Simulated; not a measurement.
Geometry relaxation of CH6BrGa

The run: geometry relaxation of CH6BrGa. Method and program: RKS PBE0-D4/def2-SVP.

The input holds or restrains some coordinates. Figures and captions count atoms from 1; the log counts them from 0 in places.

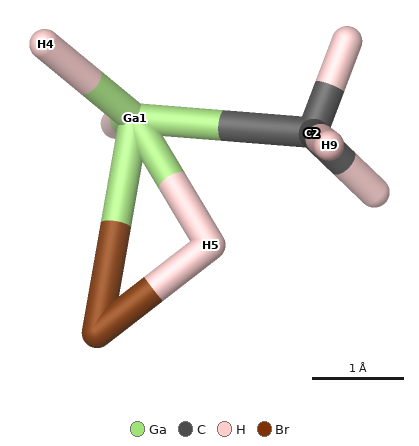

*The structure as given in the input (stick view, seen at a tilt; atoms are numbered from 1 in the order of the input). Sticks mark near contacts.*

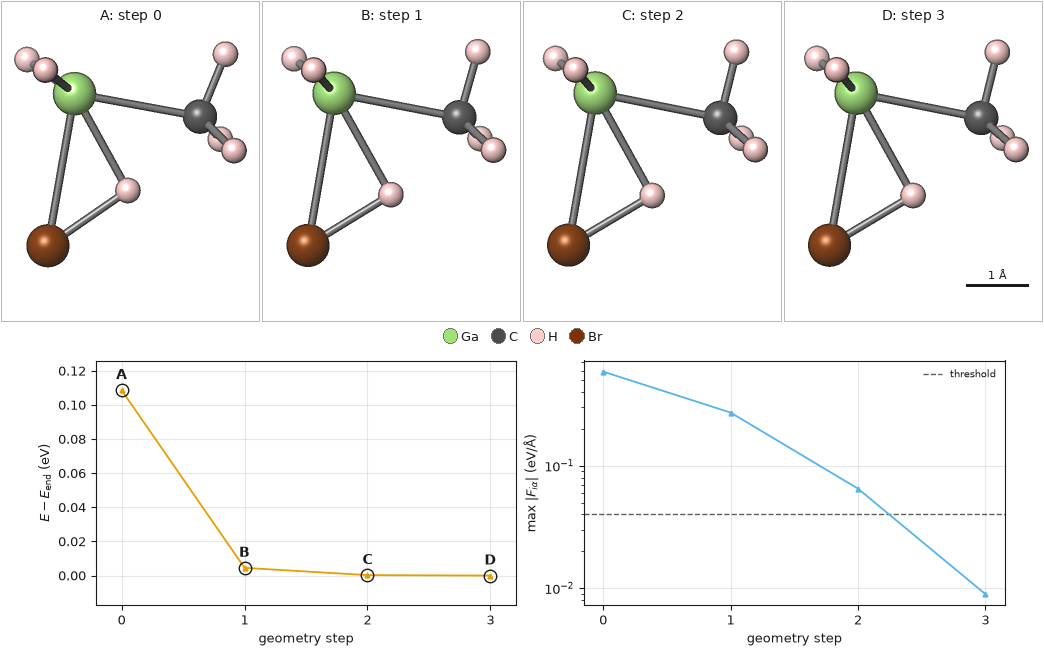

*Frames of the restrained relaxation (ball-and-stick view, seen on its broad side) above the curves, on which the letters mark them (the first geometry is step 0 here and step 1 in the log).*

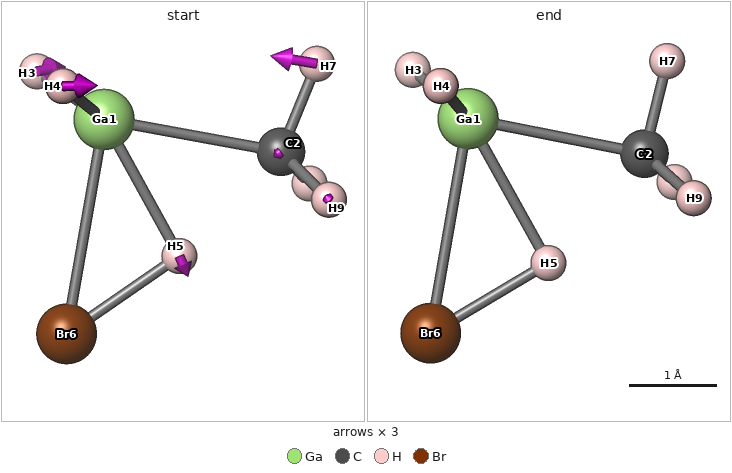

*Before (left) and after (right) the restrained relaxation, at one scale (ball-and-stick view, seen on its broad side). The pink arrows give the displacements, magnified 3 times.*

After 3 geometry steps the energy has fallen by 0.109 eV. Largest force component left free by the constraints: 0.59 eV/Å at the start, 0.0089 eV/Å at the end. H7 moves most after the best rigid fit: 0.19 Å. By element the largest moves are H 0.19 Å, C 0.04 Å, Ga 0.02 Å, Br 0.02 Å. Among the contacts that change: Ga1–H5 1.816 → 1.923 Å, Ga1–H3 1.548 → 1.561 Å, C2–H7 1.101 → 1.106 Å. Among the angles that change: H3–Ga1–H4 118.7° → 128.6°, Ga1–C2–H7 101.4° → 92.0°, C2–Ga1–H3 116.9° → 111.2°. (Atoms are counted from 1 in the order of the input.)

These pictures come from the run below.

Input file
```yaml
crystal:
  periodic: [false, false, false]
  atoms:
    - {symbol: Ga, position_ang: [-1.096000, -0.032400, 0.034700]}
    - {symbol: C, position_ang: [0.885800, 0.624900, -0.166200]}
    - {symbol: H, position_ang: [-1.902900, -0.234600, -1.271300]}
    - {symbol: H, position_ang: [-1.853900, 0.372500, 1.322800]}
    - {symbol: H, position_ang: [0.455300, -0.958600, 0.218700]}
    - {symbol: Br, position_ang: [-0.239800, -2.345500, 0.557600]}
    - {symbol: H, position_ang: [0.739000, 1.696200, -0.374800]}
    - {symbol: H, position_ang: [1.460900, 0.261700, -1.030500]}
    - {symbol: H, position_ang: [1.551600, 0.615800, 0.709000]}
basis:
  gaussian: {orbitals: def2-SVP}
hamiltonian: {xc: pbe0, dispersion: d4}
relax: {f_tol: 0.04, max_steps: 150, escape_saddle: false, constraints: [{distance: [0, 5]}, {distance: [1, 4]}, {distance: [0, 1]}, {distance: [4, 5]}]}
```

Launch command:
```bash
dft run in.yaml --threads 4 --pin off --events-out ev --progress --plain --max-ram 9574MiB
```

The program's output
```
Functional definition: PBE0
  name "PBE0"
  cite "Adamo & Barone, J. Chem. Phys. 110, 6158 (1999) doi:10.1063/1.478522"
  cite "Perdew, Burke & Ernzerhof, Phys. Rev. Lett. 77, 3865 (1996) doi:10.1103/PhysRevLett.77.3865"
  parent pbe
  parameter a = 0.25
  parameter kappa = 0.804
  parameter beta = 0.06672455060314922
  exchange = (1 - a)*pbe_x(kappa = kappa, mu = beta*pi^2/3) + a*exact_x
  correlation = pbe_c(beta = beta)
1160 factors; integrals over basis functions are off by at most 3.6e-4 eV
mean field evaluation 1: about -123521.3820 eV, gradient 4.5e1 eV
mean field evaluation 2: about -123518.0659 eV, gradient 5.5e1 eV
mean field evaluation 4: about -123525.9023 eV, gradient 2.5e0 eV
mean field evaluation 8: about -123525.9206 eV, gradient 1.8e-1 eV
mean field -123525.92064310 eV, -4539.4938547578 hartree, gradient 4.0e-5 eV, S^2 0.000000; 0 other end points of the search recorded, 0 dependent functions left out
the calculation of the forces begins
reference -123525.92067191 eV, -4539.4938558166 hartree; 39, 39 occupied and 69, 69 virtual orbitals, 1160 factors
relax step   1: F+E_penalty+E_count = -123526.07648338 eV  Δ(F+E_penalty+E_count) = +0.000e0 eV  max|allowed force component| = 5.875e-1 eV/Å  Δτ_max = 0.0000 Å  (25 SCF iters, accepted)
  distance Ga 0 - Br 5 held at 2.521296 Å   reaction = -1.0750e0 eV/Å
  distance C 1 - H 4 held at 1.685512 Å   reaction = +3.7642e-1 eV/Å
  distance Ga 0 - C 1 held at 2.097602 Å   reaction = -3.4018e-1 eV/Å
  distance H 4 - Br 5 held at 1.587926 Å   reaction = +2.7414e-1 eV/Å
these checks for a lower state are left out or cut short: starts, cluster_reference, orbital_swaps, neighbouring_geometries, increment
1160 factors; integrals over basis functions are off by at most 3.9e-4 eV
mean field evaluation 16: about -123525.9567 eV, gradient 6.2e0 eV
mean field -123526.02397839 eV, -4539.4976522596 hartree, gradient 1.4e-5 eV, S^2 0.000000; 0 other end points of the search recorded, 0 dependent functions left out
the calculation of the forces begins
reference -123526.02400699 eV, -4539.4976533105 hartree; 39, 39 occupied and 69, 69 virtual orbitals, 1160 factors
relax step   2: F+E_penalty+E_count = -123526.18064033 eV  Δ(F+E_penalty+E_count) = -1.042e-1 eV  max|allowed force component| = 2.720e-1 eV/Å  Δτ_max = 0.1482 Å  (27 SCF iters, accepted)
  distance Ga 0 - Br 5 held at 2.521296 Å   reaction = -8.8537e-1 eV/Å
  distance C 1 - H 4 held at 1.685512 Å   reaction = +2.4166e-1 eV/Å
  distance Ga 0 - C 1 held at 2.097602 Å   reaction = -7.4545e-2 eV/Å
  distance H 4 - Br 5 held at 1.587926 Å   reaction = +1.0367e-2 eV/Å
these checks for a lower state are left out or cut short: starts, cluster_reference, orbital_swaps, neighbouring_geometries, increment
1160 factors; integrals over basis functions are off by at most 3.8e-4 eV
mean field -123526.02809592 eV, -4539.4978035761 hartree, gradient 3.8e-5 eV, S^2 0.000000; 0 other end points of the search recorded, 0 dependent functions left out
the calculation of the forces begins
reference -123526.02812457 eV, -4539.4978046290 hartree; 39, 39 occupied and 69, 69 virtual orbitals, 1160 factors
relax step   3: F+E_penalty+E_count = -123526.18489834 eV  Δ(F+E_penalty+E_count) = -4.258e-3 eV  max|allowed force component| = 6.503e-2 eV/Å  Δτ_max = 0.0393 Å  (25 SCF iters, accepted)
  distance Ga 0 - Br 5 held at 2.521296 Å   reaction = -8.1540e-1 eV/Å
  distance C 1 - H 4 held at 1.685512 Å   reaction = +3.0734e-1 eV/Å
  distance Ga 0 - C 1 held at 2.097602 Å   reaction = -2.3968e-2 eV/Å
  distance H 4 - Br 5 held at 1.587926 Å   reaction = -3.2985e-2 eV/Å
these checks for a lower state are left out or cut short: starts, cluster_reference, orbital_swaps, neighbouring_geometries, increment
1160 factors; integrals over basis functions are off by at most 3.8e-4 eV
mean field evaluation 32: about -123526.0283 eV, gradient 1.4e-5 eV
mean field -123526.02834103 eV, -4539.4978125834 hartree, gradient 1.4e-5 eV, S^2 0.000000; 0 other end points of the search recorded, 0 dependent functions left out
the calculation of the forces begins
reference -123526.02836968 eV, -4539.4978136363 hartree; 39, 39 occupied and 69, 69 virtual orbitals, 1160 factors
relax step   4: F+E_penalty+E_count = -123526.18515846 eV  Δ(F+E_penalty+E_count) = -2.601e-4 eV  max|allowed force component| = 8.947e-3 eV/Å  Δτ_max = 0.0054 Å  (23 SCF iters, accepted)
  distance Ga 0 - Br 5 held at 2.521296 Å   reaction = -8.1659e-1 eV/Å
  distance C 1 - H 4 held at 1.685512 Å   reaction = +3.3990e-1 eV/Å
  distance Ga 0 - C 1 held at 2.097602 Å   reaction = -1.1743e-2 eV/Å
  distance H 4 - Br 5 held at 1.587926 Å   reaction = -2.9650e-2 eV/Å
1160 factors; integrals over basis functions are off by at most 3.8e-4 eV
mean field -123526.02834103 eV, -4539.4978125834 hartree, gradient 1.4e-5 eV, S^2 0.000000; 1 other end points of the search recorded, 0 dependent functions left out
the calculation of the forces begins
reference -123526.02836968 eV, -4539.4978136363 hartree; 39, 39 occupied and 69, 69 virtual orbitals, 1160 factors
Total energy: -123526.18518711 eV, -4539.5035765707 hartree
Atom 0 at    -1.120277    -0.036629     0.033598 Å, force    -0.280694     0.746956    -0.174803 eV/Å
Atom 1 at     0.871486     0.591348    -0.162508 Å, force    -0.049551    -0.318337     0.081359 eV/Å
Atom 2 at    -1.804655    -0.183255    -1.361402 Å, force    -0.001245    -0.002416     0.000006 eV/Å
Atom 3 at    -1.744101     0.456104     1.376889 Å, force     0.001735    -0.001635     0.000786 eV/Å
Atom 4 at     0.526102    -1.010126     0.233649 Å, force     0.077711     0.351190    -0.088355 eV/Å
Atom 5 at    -0.263388    -2.348769     0.559606 Å, force     0.262762    -0.773765     0.177207 eV/Å
Atom 6 at     0.563136     1.636421    -0.354545 Å, force    -0.001865    -0.001633     0.002933 eV/Å
Atom 7 at     1.443159     0.267975    -1.045098 Å, force    -0.007121    -0.002433     0.004770 eV/Å
Atom 8 at     1.528540     0.626932     0.719812 Å, force    -0.001733     0.002073    -0.003903 eV/Å
Dipole moment:     0.248339     0.147643    -0.037812 e Å
```

Trajectory as extended XYZ (Å, eV, eV/Å), 4 frames, from step=1 to step=4
```
9
Properties=species:S:1:pos:R:3:forces:R:3 step=1 energy=-123526.07648
Ga   -1.0960   -0.0324    0.0347   -0.7921   1.0387  -0.2219
C     0.8858    0.6249   -0.1662    0.1892  -0.3010   0.0117
H    -1.9029   -0.2346   -1.2713    0.1053  -0.0044  -0.3578
H    -1.8539    0.3725    1.3228    0.1219   0.1512   0.3206
H     0.4553   -0.9586    0.2187    0.5637  -0.0875   0.0205
Br   -0.2398   -2.3455    0.5576    0.3417  -0.6020   0.1314
H     0.7390    1.6962   -0.3748   -0.4250   0.1023   0.0107
H     1.4609    0.2617   -1.0305   -0.0545  -0.1670  -0.0505
H     1.5516    0.6158    0.7090   -0.0502  -0.1303   0.1354
9
Properties=species:S:1:pos:R:3:forces:R:3 step=2 energy=-123526.18064
Ga   -1.1191   -0.0382    0.0357   -0.4351   0.8523  -0.2006
C     0.8688    0.6007   -0.1645   -0.0390  -0.1441   0.0382
H    -1.8143   -0.1942   -1.3615    0.0489   0.0080   0.0910
H    -1.7583    0.4465    1.3838    0.0567  -0.0338  -0.0897
H     0.5170   -0.9998    0.2300    0.1152   0.2552  -0.0648
Br   -0.2546   -2.3481    0.5591    0.2924  -0.7204   0.1637
H     0.5953    1.6623   -0.3623    0.0061  -0.2720   0.0601
H     1.4407    0.2570   -1.0408   -0.0312   0.0231   0.0138
H     1.5244    0.6139    0.7205   -0.0141   0.0316  -0.0118
9
Properties=species:S:1:pos:R:3:forces:R:3 step=3 energy=-123526.18490
Ga   -1.1200   -0.0345    0.0325   -0.3012   0.7401  -0.1621
C     0.8724    0.5922   -0.1611   -0.0487  -0.2692   0.0569
H    -1.8093   -0.1859   -1.3618    0.0195   0.0087   0.0228
H    -1.7469    0.4539    1.3782    0.0140  -0.0027  -0.0237
H     0.5279   -1.0102    0.2321    0.0628   0.3405  -0.0785
Br   -0.2644   -2.3471    0.5585    0.2729  -0.7729   0.1746
H     0.5643    1.6391   -0.3558    0.0278  -0.0650   0.0123
H     1.4440    0.2647   -1.0429   -0.0182   0.0161   0.0104
H     1.5319    0.6279    0.7202   -0.0289   0.0045  -0.0128
9
Properties=species:S:1:pos:R:3:forces:R:3 step=4 energy=-123526.18516
Ga   -1.1203   -0.0366    0.0336   -0.2807   0.7470  -0.1748
C     0.8715    0.5913   -0.1625   -0.0496  -0.3183   0.0814
H    -1.8047   -0.1833   -1.3614   -0.0012  -0.0024   0.0000
H    -1.7441    0.4561    1.3769    0.0017  -0.0016   0.0008
H     0.5261   -1.0101    0.2336    0.0777   0.3512  -0.0884
Br   -0.2634   -2.3488    0.5596    0.2628  -0.7738   0.1772
H     0.5631    1.6364   -0.3545   -0.0019  -0.0016   0.0029
H     1.4432    0.2680   -1.0451   -0.0071  -0.0024   0.0048
H     1.5285    0.6269    0.7198   -0.0017   0.0021  -0.0039
```

Summary

```csv
quantity,value
outcome,converged under the restraints of the input
total energy,−123526.1852 eV
mean-field energy,−123526.0284 eV
dispersion energy,−0.1568 eV
SCF solution under orbital rotations,stable
"largest force (length of the vector) at the end, held atoms and coordinates included",0.836 eV/Å
dipole moment,1.40 D
hardware,"4 threads of Arm Neoverse V2, 23 GiB of memory available, shared host"
wall time,9 s (CPU time 30 s)
peak memory,0.23 GiB
```
